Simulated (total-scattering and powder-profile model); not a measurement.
# Lines and peaks in the powder pattern of MgV₂O₆

MgV₂O₆ (space group Pbcn, No. 60); a = 13.592 Å, b = 5.568 Å and c = 4.805 Å (computed by DFT). The scan is simulated, not measured: kinematic lines for Co Kα₁ and Kα₂ radiation, an instrument's peak width, crystallites of 200 nm and a microstrain of 0.02 %, a background and counting noise; each point is the mean of three steps.

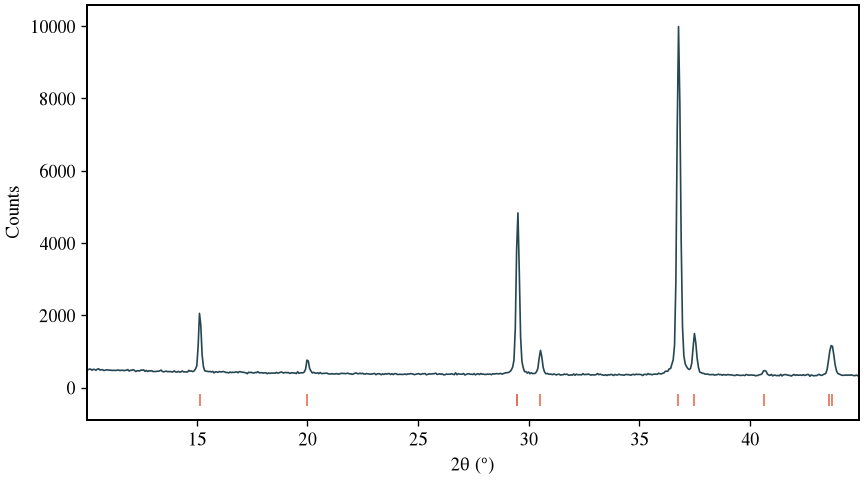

The ticks mark the lines that reach 0.4 % of the strongest. Of the nine that reach 3 % of the strongest, seven form maxima of their own and two merge with neighbours. The highest peak, at 36.78°, is (311) with d = 2.837 Å. Kα₂ sets a second peak of half the height beside each line, 0.10° higher for (002) at 43.7°, where a line is 0.15° wide, so that the two merge.
